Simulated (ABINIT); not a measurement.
# Bands of RbCl along high-symmetry lines

RbCl (space group Pm3̄m, No. 221), a = 3.936 Å. The plot shows bands calculated in ABINIT with the LDA functional (a plane-wave cutoff of 653 eV). Dots are the computed points. Zero is the top of the valence band.

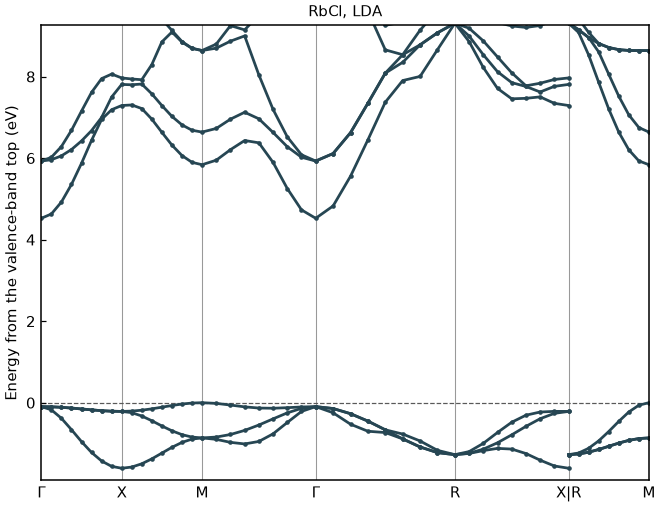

**Where on the path is the highest filled state?** At M.

**Where is the bottom of the conduction band?** At Γ.

**Is the gap on this path direct, and how large is it?** Indirect, 4.52 eV; the smallest vertical gap is 4.62 eV.

LDA as a rule gives too small a gap, so the measured one is probably larger. This is not the usual form of RbCl, which has the space group Fm3̄m.

Wall times in the study that this comes from, which may hold more runs than are used here (ABINIT, LDA, RbCl, 2 atoms, cutoff 24 Ha), all on 4 MPI ranks of Arm Neoverse V1, shared host:

| run | k-mesh | wall time |
| --- | --- | --- |
| SCF | 6×6×6 | 6.8 s |
| bands | – | 9.6 s |

Each time is that of one step. Some steps read the files of earlier runs, which need not all be listed here.
